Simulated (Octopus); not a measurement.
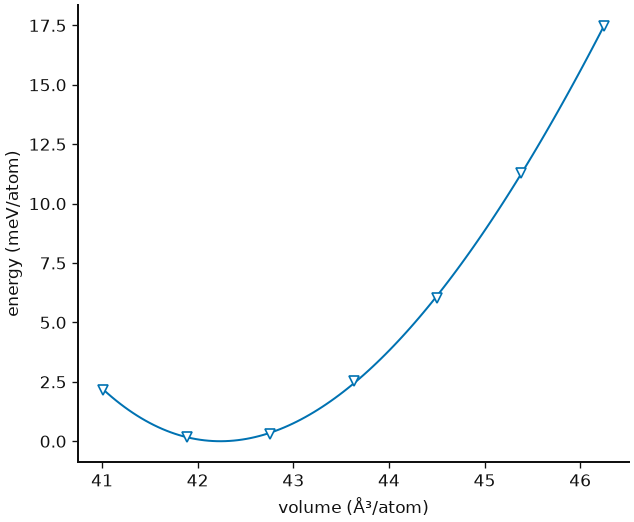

Plotted: energy against volume.

Computed with Octopus 16.4: DFT on a real-space grid with pseudopotentials, no spin polarisation; energies at scaled volumes of the given cell, shape and fractions fixed, counted from the fit's minimum, third-order Birch-Murnaghan fit. Level: PBE.

### For which of these solids was it computed?
A. Au, Im-3m (No. 229)
B. Ca, Fm-3m (No. 225)
C. Mo, Im-3m (No. 229)
D. BN, P6_3/mmc (No. 194)

B, Ca: energy from 0.18 meV/atom to 17.47 meV/atom, V0 42.24 Å³/atom, B0 18.3 GPa. The others give: Mo, energy from 0.60 meV/atom to 52.16 meV/atom, V0 15.77 Å³/atom, B0 261 GPa; Au, energy from 0.48 meV/atom to 27.29 meV/atom, V0 18.12 Å³/atom, B0 129 GPa; BN, energy from 0.31 meV/atom to 46.78 meV/atom, V0 9.138 Å³/atom, B0 230 GPa.

For Au, limits of the calculation: spin-orbit coupling left out, heavy elements.

For BN, limits of the calculation: shape and atomic fractions are frozen while scaling, which makes layered, chain and framework solids too stiff.

Cost: 32 timed runs behind this (PBE equation of state) took 2.3 to 55 min of wall time each (median 3.8 min), on one thread of Arm Neoverse V1. The hosts were shared, so the times are rough.
